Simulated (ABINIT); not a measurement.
# Unstable phonons of Si

Si, tetragonal, space group I4/mmm (No. 139), a = 3.276 Å and c = 2.607 Å. The plot shows phonons computed with LDA in ABINIT by density-functional perturbation theory on 4 × 4 × 4 wavevectors (a plane-wave cutoff of 327 eV and 20 × 20 × 20 k-points), at the computed lattice constants.

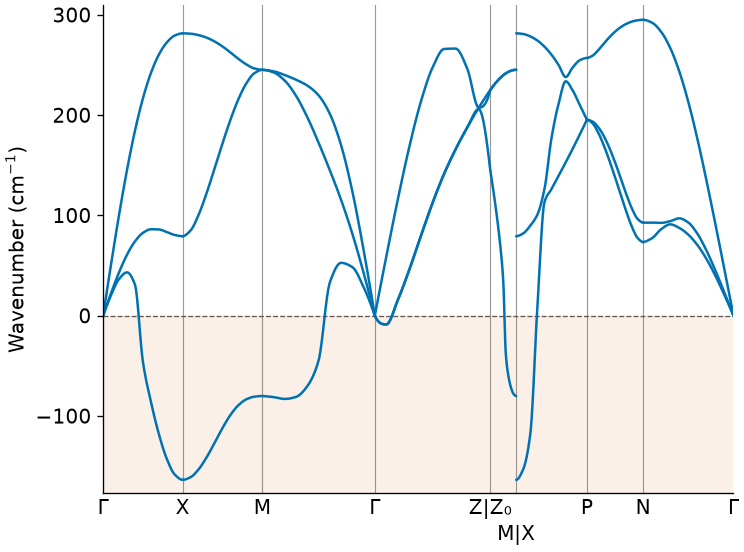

What lies below zero in the plot are imaginary frequencies. Two branches dip below zero; the softest mode has 164i cm⁻¹, at X. A static lattice of this kind isn't a minimum of the energy with LDA: displacing the atoms along the softest mode lowers it. Vibrations at finite temperature, which this calculation leaves out, can still hold such a structure together.

Si normally takes another structure (Fd3̄m).

The underlying crystal structure is not the ambient form of Si, or its cell was measured under non-ambient conditions.

Measured cost of this study's runs, whether or not they are used above (ABINIT, LDA, Si, 1 atom, k-mesh 20×20×20, cutoff 12 Ha), on shared hosts:

| run | q-mesh | hardware | wall time |
| --- | --- | --- | --- |
| single point | – | 4 MPI ranks of Arm Neoverse V2 | 5.5 s |
| phonons by linear response | 4×4×4 | 4 MPI ranks of Arm Neoverse V2 | 14 min |
| phonon dispersion | 4×4×4 | 1 thread of Arm Neoverse V2 | 0.51 s |

Each time is that of one step. Some steps read the files of earlier runs, which need not all be listed here.
